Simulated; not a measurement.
## λ, α²F and ρ(T) of Tb (P6_3/mmc)

Question: is the lattice of Tb (P6_3/mmc) stable, and if so, what are its coupling constant and resistivity?

Program: an electronic-structure code. Level of theory: DFT PBE, scalar-relativistic, plane waves, norm-conserving pseudopotentials, 4f of the trivalent lanthanide in the core. Results are calculated unless marked as measured.

### 1. The starting structure

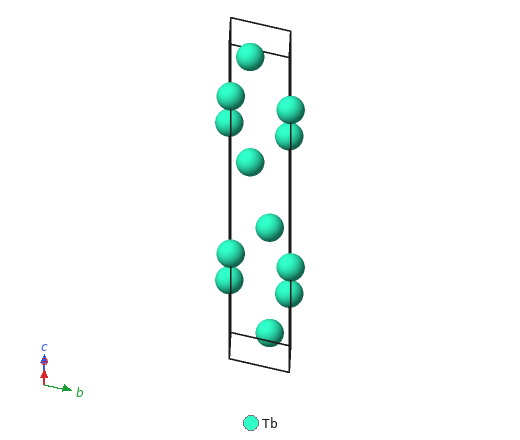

The cell as given, from a free direction (terbium teal). Some periodic images of atoms are drawn too.

### 2. Relaxing cell and atoms

The structure is brought to rest under this functional.

Input file input.yaml:

```yaml
crystal:
  lattice:
    - [3.5937197246, 0.0, 0.0]
    - [-1.7968598623, 3.1122525756, 0.0]
    - [0.0, 0.0, 17.44058705]
  atoms:
    - { symbol: Tb, position: [0.66666667, 0.33333333, 0.91723862] }
    - { symbol: Tb, position: [0.0, 0.0, 0.25] }
    - { symbol: Tb, position: [0.66666667, 0.33333333, 0.58276138] }
    - { symbol: Tb, position: [0.33333333, 0.66666667, 0.41723862] }
    - { symbol: Tb, position: [0.0, 0.0, 0.75] }
    - { symbol: Tb, position: [0.33333333, 0.66666667, 0.08276138] }
kpoints:
  mp_grid: { grid: [9, 9, 2] }
hamiltonian:
  xc: pbe
  pseudopotentials:
    kind: nc
    paw: { Tb: "pseudopotentials/pbe/nc/lanthanide_3plus/Tb.nc.paw" }
scf:
  occupations: { method: gaussian, width: 0.1 }
output:
  forces: true
  stress: true
  eigenvalues: true
relax:
  adjacent_minimum: "off"
  f_tol: 0.005
  max_steps: 80
  cell: { stress_tol: 0.05 }
```

The run is started by

```console
$ dft run input.yaml --threads 8 --pin off --max-ram 20480MiB --backend cpu --events-out ev --progress --plain --runs-dir out
```

Numbers of over 12 decimals in the logs are rounded to 6 here.

What it wrote:

```text
Engine: dft, aarch64-unknown-linux-gnu
Pseudopotentials: kind: nc
Pseudopotential: Tb, nc, valence charge 11, recommended cutoff 680.284656 eV (normal), <dir>
Functional definition: PBE
  parameter kappa = 0.804
  parameter beta = 0.066725
  exchange = pbe_x(kappa = kappa, mu = beta*pi^2/3)
  correlation = pbe_c(beta = beta)
Crystal: 6 atoms, lattice volume = 195.065 Å³
Basis set: ecut = 680.284656 eV, 7917 PW (Γ), exchange–correlation on 64×64×300 points (8 copies of the dense FFT grid, shifted against one another)
Bands: 40, of which v1, the nominal top of the filled ones, is band 33 counted from 1 (32 counted from 0)
Symmetry: 24 space group operations
Space group: P63/mmc (ITA 194), of the structure as read, at distance tolerance 5.8e-5 Å
k-points: 24 of 162
Non-local potential: Tb, projectors of the file, l = 0: 2, l = 1: 2, l = 2: 2, l = 3: 1
Initial density: superposition of atomic densities (chi_scale 0.1, normalization cell)
Initial wavefunctions: pseudopotential atomic-orbital guess
Functional: x = pbe(κ = 0.804, μ = 0.219515), c = pbe(β = 0.066725)
SCF iter   1: F=—  HF=-6962.739183 eV  |F-HF|=—  |Δ(HF+E_count)|=         —  Δρ=1.01e-2  dr2=3.02e-1  ethr=3.10e-3  ⟨swp⟩=7.0  Hψ=3866  notcnv=0
preconditioner: auto → Kerker (q_TF=auto, 2.277 Å⁻¹)  [metal: Δε(μ)=0.013 eV  Ē_g=2.195 eV  σ=0.100 eV  W_gap=0.08  n_scr=42 (ndim 8)  ℏωp=11.3 eV  f_vac=0.000  D(μ)=7.71/eV (n_scr^D=68)]
SCF iter   2: F=—  HF=-6962.694216 eV  |F-HF|=—  |Δ(HF+E_count)|=   4.50e-2  Δρ=6.70e-3  dr2=1.35e-1  ethr=4.58e-4  ⟨swp⟩=2.0  Hψ=1251  notcnv=0  defer=2
SCF iter   3: F=—  HF=-6962.667568 eV  |F-HF|=—  |Δ(HF+E_count)|=   2.66e-2  Δρ=1.20e-3  dr2=2.29e-3  ethr=2.05e-4  ⟨swp⟩=2.7  Hψ=1767  notcnv=0  defer=2
SCF iter   4: F=—  HF=-6962.666994 eV  |F-HF|=—  |Δ(HF+E_count)|=   5.75e-4  Δρ=2.92e-4  dr2=2.06e-4  ethr=3.47e-6  ⟨swp⟩=2.1  Hψ=1722  notcnv=0  defer=2
SCF iter   5: F=—  HF=-6962.667006 eV  |F-HF|=—  |Δ(HF+E_count)|=   1.23e-5  Δρ=6.11e-5  dr2=1.07e-5  ethr=3.13e-7  ⟨swp⟩=1.4  Hψ=957  notcnv=0  defer=2
SCF iter   6: F=—  HF=-6962.667203 eV  |F-HF|=—  |Δ(HF+E_count)|=   1.97e-4  Δρ=1.06e-5  dr2=2.49e-7  ethr=1.62e-8  ⟨swp⟩=3.2  Hψ=1783  notcnv=0  defer=14
SCF iter   7: F=-6962.667203 eV  HF=-6962.667203 eV  |F-HF|=1.34e-9  |Δ(HF+E_count)|=   3.14e-8  Δρ=2.06e-6  dr2=7.91e-9  ethr=1.52e-10  ⟨swp⟩=15.6  Hψ=4803  notcnv=0
SCF 1 converged in 7 iterations: F = -6962.667203 eV  dr2 = 7.91e-9
relax step   1: F+E_penalty+E_count = -6962.66720340 eV  Δ(F+E_penalty+E_count) = +0.000e0 eV  max|allowed force component| = 8.745e-2 eV/Å  Δτ_max = 0.0000 Å  P = -1.024 GPa  Ω = 195.065 Å³  (7 SCF iters, dr2 threshold 1.00e-7 eV, accepted)
Crystal: 6 atoms, lattice volume = 189.469 Å³
Basis set: ecut = 680.284656 eV, 7627 PW (Γ), exchange–correlation on 64×64×300 points (8 copies of the dense FFT grid, shifted against one another)
Initial density: handed on by an earlier stage of this run
Initial wavefunctions: those handed on with the density
iter 1 solved again at ethr=2.10e-4 eV; its pass at ethr=3.10e-3 eV (dr2=1.38e-1 eV) is discarded
SCF iter   1: F=—  HF=-6962.695448 eV  |F-HF|=—  |Δ(HF+E_count)|=         —  Δρ=2.39e-3  dr2=1.40e-1  ethr=2.10e-4  ⟨swp⟩=1.5  Hψ=5022  notcnv=0
preconditioner: auto → Kerker (q_TF=auto, 2.289 Å⁻¹)  [metal: Δε(μ)=0.011 eV  Ē_g=2.201 eV  σ=0.100 eV  W_gap=0.06  n_scr=42 (ndim 8)  ℏωp=11.4 eV  f_vac=0.000  D(μ)=7.52/eV (n_scr^D=68)]
SCF iter   2: F=—  HF=-6962.687450 eV  |F-HF|=—  |Δ(HF+E_count)|=   8.00e-3  Δρ=7.98e-4  dr2=1.18e-2  ethr=2.10e-4  ⟨swp⟩=1.2  Hψ=970  notcnv=0
SCF iter   3: F=—  HF=-6962.686546 eV  |F-HF|=—  |Δ(HF+E_count)|=   9.04e-4  Δρ=2.81e-4  dr2=3.96e-4  ethr=1.79e-5  ⟨swp⟩=1.9  Hψ=1061  notcnv=0
SCF iter   4: F=—  HF=-6962.686693 eV  |F-HF|=—  |Δ(HF+E_count)|=   1.47e-4  Δρ=5.21e-5  dr2=2.49e-5  ethr=6.00e-7  ⟨swp⟩=3.1  Hψ=1678  notcnv=0
SCF iter   5: F=—  HF=-6962.686691 eV  |F-HF|=—  |Δ(HF+E_count)|=   1.75e-6  Δρ=1.70e-5  dr2=3.36e-6  ethr=3.78e-8  ⟨swp⟩=2.0  Hψ=1152  notcnv=0
SCF iter   6: F=-6962.686691 eV  HF=-6962.686691 eV  |F-HF|=2.96e-8  |Δ(HF+E_count)|=   2.99e-7  Δρ=3.02e-6  dr2=4.52e-8  ethr=9.09e-10  ⟨swp⟩=9.5  Hψ=4753  notcnv=0
SCF 2 converged in 6 iterations: F = -6962.686691 eV  dr2 = 4.52e-8
relax step   2: F+E_penalty+E_count = -6962.68669061 eV  Δ(F+E_penalty+E_count) = -1.949e-2 eV  max|allowed force component| = 1.969e-2 eV/Å  Δτ_max = 0.0217 Å  P = +0.137 GPa  Ω = 189.469 Å³  energy of the carried Pulay correction = +4.794e-4 eV  (6 SCF iters, dr2 threshold 6.00e-7 eV, accepted)
Crystal: 6 atoms, lattice volume = 190.104 Å³
Basis set: ecut = 680.284656 eV, 7663 PW (Γ), exchange–correlation on 64×64×300 points (8 copies of the dense FFT grid, shifted against one another)
iter 1 solved again at ethr=6.95e-6 eV; its pass at ethr=3.10e-3 eV (dr2=4.59e-3 eV) is discarded
SCF iter   1: F=—  HF=-6962.687153 eV  |F-HF|=—  |Δ(HF+E_count)|=         —  Δρ=4.33e-4  dr2=4.68e-3  ethr=6.95e-6  ⟨swp⟩=2.3  Hψ=4848  notcnv=0
preconditioner: auto → Kerker (q_TF=auto, 2.287 Å⁻¹)  [metal: Δε(μ)=0.002 eV  Ē_g=2.199 eV  σ=0.100 eV  W_gap=0.01  n_scr=42 (ndim 8)  ℏωp=11.4 eV  f_vac=0.000  D(μ)=7.60/eV (n_scr^D=68)]
SCF iter   2: F=—  HF=-6962.686886 eV  |F-HF|=—  |Δ(HF+E_count)|=   2.67e-4  Δρ=1.40e-4  dr2=4.00e-4  ethr=6.95e-6  ⟨swp⟩=1.1  Hψ=964  notcnv=0
SCF iter   3: F=—  HF=-6962.686862 eV  |F-HF|=—  |Δ(HF+E_count)|=   2.43e-5  Δρ=4.95e-5  dr2=1.31e-5  ethr=6.06e-7  ⟨swp⟩=1.5  Hψ=1011  notcnv=0
SCF iter   4: F=—  HF=-6962.687050 eV  |F-HF|=—  |Δ(HF+E_count)|=   1.89e-4  Δρ=1.07e-5  dr2=1.67e-6  ethr=1.98e-8  ⟨swp⟩=3.2  Hψ=1698  notcnv=0
SCF iter   5: F=—  HF=-6962.687050 eV  |F-HF|=—  |Δ(HF+E_count)|=   1.01e-7  Δρ=3.51e-6  dr2=1.80e-7  ethr=2.54e-9  ⟨swp⟩=1.9  Hψ=1104  notcnv=0
SCF iter   6: F=-6962.687050 eV  HF=-6962.687050 eV  |F-HF|=1.30e-9  |Δ(HF+E_count)|=   1.43e-8  Δρ=6.20e-7  dr2=1.93e-9  ethr=7.83e-11  ⟨swp⟩=7.5  Hψ=4272  notcnv=0
SCF 3 converged in 6 iterations: F = -6962.687050 eV  dr2 = 1.93e-9
relax step   3: F+E_penalty+E_count = -6962.68705022 eV  Δ(F+E_penalty+E_count) = -3.596e-4 eV  max|allowed force component| = 6.479e-4 eV/Å  Δτ_max = 0.0038 Å  P = -0.005 GPa  Ω = 190.104 Å³  energy of the carried Pulay correction = +4.243e-4 eV  (6 SCF iters, dr2 threshold 5.17e-8 eV, accepted)
Initial wavefunctions: pseudopotential atomic-orbital guess (no wavefunctions were taken with the density)
iter 1 solved again at ethr=1.86e-7 eV; its pass at ethr=3.10e-3 eV (dr2=1.22e-4 eV) is discarded
SCF iter   1: F=—  HF=-6962.686545 eV  |F-HF|=—  |Δ(HF+E_count)|=         —  Δρ=1.82e-5  dr2=4.76e-8  ethr=1.86e-7  ⟨swp⟩=7.2  Hψ=7546  notcnv=2
eigensolver tolerance schedule: the retry pair's looser diagonalisation over-reported the residual by 2571.54 of it (diagonalisation noise at 0.18 of the residual, at the tolerance the schedule requests for it); recorded, not acted on — ethr = c·dr2/N_el stays at c = 1.0e-1
preconditioner: auto → Kerker (q_TF=auto, 2.287 Å⁻¹)  [metal: Δε(μ)=0.009 eV  Ē_g=2.198 eV  σ=0.100 eV  W_gap=0.05  n_scr=42 (ndim 8)  ℏωp=11.4 eV  f_vac=0.000  D(μ)=7.60/eV (n_scr^D=68)]
SCF iter   2: F=—  HF=-6962.686736 eV  |F-HF|=—  |Δ(HF+E_count)|=   1.92e-4  Δρ=9.51e-6  dr2=1.84e-8  ethr=7.21e-11  ⟨swp⟩=4.0  Hψ=2223  notcnv=0
SCF iter   3: F=—  HF=-6962.686736 eV  |F-HF|=—  |Δ(HF+E_count)|=   4.58e-8  Δρ=2.82e-6  dr2=1.17e-9  ethr=2.79e-11  ⟨swp⟩=2.6  Hψ=1754  notcnv=0
SCF iter   4: F=—  HF=-6962.686736 eV  |F-HF|=—  |Δ(HF+E_count)|=   4.74e-9  Δρ=1.40e-7  dr2=3.21e-10  ethr=1.77e-12  ⟨swp⟩=2.0  Hψ=1628  notcnv=0
SCF iter   5: F=-6962.686736 eV  HF=-6962.686736 eV  |F-HF|=2.46e-11  |Δ(HF+E_count)|=  2.00e-11  Δρ=4.12e-8  dr2=2.75e-11  ethr=1.00e-12  ⟨swp⟩=5.3  Hψ=3943  notcnv=0
SCF 4 converged in 5 iterations: F = -6962.686736 eV  dr2 = 2.75e-11
relax step   4: F+E_penalty+E_count = -6962.68673621 eV  Δ(F+E_penalty+E_count) = +3.140e-4 eV  max|allowed force component| = 6.663e-4 eV/Å  Δτ_max = 0.0000 Å  P = -0.012 GPa  Ω = 190.104 Å³  stress off target by 1.44e-2 GPa  SCF on the basis re-selected at this cell (its energy is not comparable with the rows above)  (5 SCF iters)
basis re-selected at this cell: Δ(F+E_penalty+E_count) = +3.140e-4 eV, ΔP = -0.007 GPa vs the last step (what re-selecting the basis moved, of the pressure what is left beyond the Pulay correction that the steps carried, after the strain that the cell walked since its last selection, with what the two solves' SCF thresholds leave and, on support functions, any second-order correction that the steps lacked; it is no m [...]
SCF converged after 5 iterations
Free energy (F): -6962.686736 eV
Harris-Foulkes:  -6962.686736 eV  (|F-HF|=2.46e-11)
Internal energy: -6962.648722 eV  (E = F + TS)
E sigma→0 (E₀):  -6962.667729 eV
Entropy (-TS):   -0.038014 eV (-6.336 meV/atom)
Fermi energy:    10.523473 eV
--- Per-component energies (eV) ---
  E_band       = -691.198326
  E_kinetic    = 1684.467389
  E_local      = -3231.485516  (includes V_loc(G=0)·N_el)
  E_nonlocal   = 189.609910
  E_hartree    = 924.056453
  E_xc         = -1758.401751
  E_vxc        = -1181.903001  (∫ρ·V_xc dr)
  E_ewald      = -4770.895207
  E_smearing   = -0.038014  (= −TS)
  E_closure    = 0.000000  (closes the sum)
  Σ components = -6962.686736   (vs F -6962.686736, Δ=0.00e0)
--- Forces (eV/Å), atoms counted from 1 ---
  atom   1  Tb     0.00000000     0.00000000     0.00066629
  atom   2  Tb     0.00000000     0.00000000    -0.00000000
  atom   3  Tb     0.00000000     0.00000000    -0.00066629
  atom   4  Tb     0.00000000    -0.00000000     0.00066629
  atom   5  Tb     0.00000000     0.00000000     0.00000000
  atom   6  Tb     0.00000000    -0.00000000    -0.00066629
  max |Σ_I F_I| component: 1.54e-33 eV/Å
--- Stress (GPa, compression-positive) ---
       -0.010736      -0.000000       0.000000
       -0.000000      -0.010736      -0.000000
        0.000000      -0.000000      -0.014384
  P = ⅓ Tr σ = -0.0120 GPa (-0.120 kbar)
--- Band table (eV; the first three rows and the last of 24) ---
  k-point 0: bands = [... 29 lower, 8.2997, 11.1580, 11.2315, 11.6831, 11.7322, 11.7400, 12.1459, 12.1459, ... 3 higher]
  k-point 1: bands = [... 29 lower, 8.1971, 11.2986, 11.2986, 11.4833, 11.4833, 12.1636, 12.1636, 12.1636, ... 3 higher]
  k-point 2: bands = [... 29 lower, 8.6078, 10.8823, 11.0191, 11.2462, 11.4368, 11.5602, 11.7678, 11.9781, ... 3 higher]
  k-point 23: bands = [... 29 lower, 9.9279, 10.0094, 10.0094, 10.0783, 10.0783, 10.1731, 10.1731, 11.1926, ... 3 higher]
--- Relaxed structure (3 steps of the walk, 3 accepted, 1 SCFs on fresh bases) ---
  F+E_penalty+E_count = -6962.68673621 eV   max|allowed force component| = 6.663e-4 eV/Å   (the final SCF, on the basis selected at the relaxed cell)
  cell:  # Å, volume = 190.1039 Å³
    - [3.562073, 0, 0.0]
    - [-1.781036, 3.084846, 0]
    - [0.0, 0, 17.300349]
  atoms:
    - { symbol: Tb, position: [0.666667, 0.333333, 0.916211] }
    - { symbol: Tb, position: [0, 0, 0.25] }
    - { symbol: Tb, position: [0.666667, 0.333333, 0.583789] }
    - { symbol: Tb, position: [0.333333, 0.666667, 0.416211] }
    - { symbol: Tb, position: [0, 0, 0.75] }
    - { symbol: Tb, position: [0.333333, 0.666667, 0.083789] }
```

The job ended after 10 s (8 threads of Arm Neoverse V2, shared host; peak memory 1.1 GiB; 74 s of CPU time).

This run has no spin polarisation, although Tb can carry a moment.

Relaxation path:

```
step  energy less that of the first step (eV)  largest force component (eV/Å)  pressure (GPa)  volume (Å³)
   1                                   0.0000                          0.0874           -1.02       195.07
   2                                  -0.0195                          0.0197            0.14       189.47
   3                                  -0.0198                          0.0006            0.00       190.10
  4*                                  -0.0195                          0.0007           -0.01       190.10
```

Relaxation steps marked * repeat the geometry before them on a plane-wave basis chosen anew for their cell, so energy and pressure can jump there.

The run keeps the 24 symmetry operations that it works with, so distortions that break them were not tested.

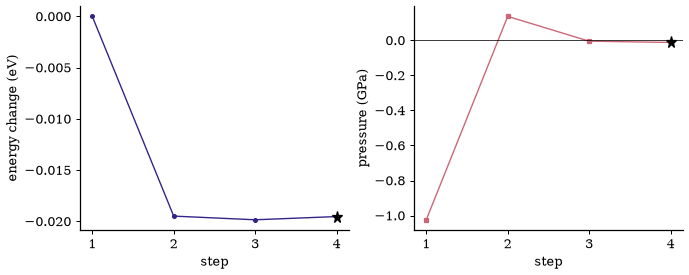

Energy and pressure along the relaxation. Stars mark steps on a basis chosen anew.

```
conventional cell, symmetrised  before   after  change
                         a (Å)   3.594   3.562  -0.9 %
                         b (Å)   3.594   3.562  -0.9 %
                         c (Å)  17.441  17.300  -0.8 %
              volume (Å³/atom)   32.51   31.68  -2.5 %
```

The atoms that moved most (Å, as changes of fractional coordinates times the final cell):

```
atom     dx     dy      dz  length
 Tb6  0.000  0.000   0.018   0.018
 Tb4  0.000  0.000  -0.018   0.018
 Tb3  0.000  0.000   0.018   0.018
 Tb1  0.000  0.000  -0.018   0.018
```

Final coordinates:

```cif
data_structure
_symmetry_space_group_name_H-M 'P 1'
_symmetry_Int_Tables_number 1
_cell_length_a 3.5621
_cell_length_b 3.5621
_cell_length_c 17.3003
_cell_angle_alpha 90.000
_cell_angle_beta 90.000
_cell_angle_gamma 120.000
_cell_volume 190.10
loop_
_atom_site_label
_atom_site_type_symbol
_atom_site_fract_x
_atom_site_fract_y
_atom_site_fract_z
_atom_site_occupancy
Tb1 Tb 0.66667 0.33333 0.91621 1
Tb2 Tb 0.00000 0.00000 0.25000 1
Tb3 Tb 0.66667 0.33333 0.58379 1
Tb4 Tb 0.33333 0.66667 0.41621 1
Tb5 Tb 0.00000 0.00000 0.75000 1
Tb6 Tb 0.33333 0.66667 0.08379 1
```

Numbers from this step:

```yaml
pressure: -0.01195 GPa
volume_per_atom: 31.68 Å³/atom
metallic_on_mesh: yes
gap_on_the_k_mesh: 0 eV
```

The largest force is now 6.7e-4 eV/Å and the largest stress component 0.014 GPa.

### 3. Tight relaxation

Residual forces and stress shift phonon frequencies, so the cell is relaxed again, with tight thresholds and the mesh and smearing of this input.

input.yaml, the sections that differ from step 2:

```yaml
crystal:
  lattice:
    - [3.5620729948, 0.0, 0.0]
    - [-1.7810364974, 3.0848457037, 0.0]
    - [0.0, 0.0, 17.3003490571]
  atoms:
    - { symbol: Tb, position: [0.6666666667, 0.3333333333, 0.9162112474] }
    - { symbol: Tb, position: [0.0, 0.0, 0.25] }
    - { symbol: Tb, position: [0.6666666667, 0.3333333333, 0.5837887526] }
    - { symbol: Tb, position: [0.3333333333, 0.6666666667, 0.4162112474] }
    - { symbol: Tb, position: [0.0, 0.0, 0.75] }
    - { symbol: Tb, position: [0.3333333333, 0.6666666667, 0.0837887526] }
scf:
  occupations: { method: methfessel_paxton, width: 0.2 }
relax:
  adjacent_minimum: "off"
  f_tol: 0.001
  max_steps: 60
  cell: { stress_tol: 0.01 }
# kpoints, hamiltonian, output: as in step 2
```

What it wrote:

```text
[the first part of the log is left out]
  E_closure    = -0.000000  (closes the sum)
  Σ components = -6962.664457   (vs F -6962.664457, Δ=0.00e0)
--- Forces (eV/Å), atoms counted from 1 ---
  atom   1  Tb     0.00000000     0.00000000     0.00033066
  atom   2  Tb     0.00000000     0.00000000     0.00000000
  atom   3  Tb    -0.00000000     0.00000000    -0.00033066
  atom   4  Tb     0.00000000    -0.00000000     0.00033066
  atom   5  Tb     0.00000000    -0.00000000     0.00000000
[...]
--- Relaxed structure (2 steps of the walk, 2 accepted, 1 SCFs on fresh bases) ---
[...]
cell:  # Å, volume = 189.9317 Å³
    - [3.561198, 0.0, 0.0]
    - [-1.780599, 3.084088, 0.0]
    - [0.0, 0.0, 17.293169]
  atoms:
    - { symbol: Tb, position: [0.666667, 0.333333, 0.916200] }
    - { symbol: Tb, position: [0, 0, 0.25] }
    - { symbol: Tb, position: [0.666667, 0.333333, 0.583800] }
    - { symbol: Tb, position: [0.333333, 0.666667, 0.416200] }
    - { symbol: Tb, position: [0, 0, 0.75] }
    - { symbol: Tb, position: [0.333333, 0.666667, 0.083800] }
[key lines of the parts left out:]
P = ⅓ Tr σ = 0.0048 GPa (0.048 kbar)
```

It took 7.5 s on 8 threads; peak memory 1.1 GiB; 55 s of CPU time.

Little changed from the start: no atom moved by 0.005 Å and no cell edge by 0.1 %.

Numbers from this step:

```yaml
pressure: 0.004812 GPa
volume_per_atom: 31.66 Å³/atom
```

The largest force is now 3.3e-4 eV/Å and the largest stress component 0.0050 GPa, small enough for phonons.

(Continued in part 2 of 4.)

[Logs are printed without paths, hosts, clocks, repeated set-up lines and the standing remarks that a program may print on its own settings, such as how far it seeks lower states.]

[Hosts, paths, dates, database ids (printed as entryN), source tags and the programs' standing remarks are cut or masked in the printed files.]
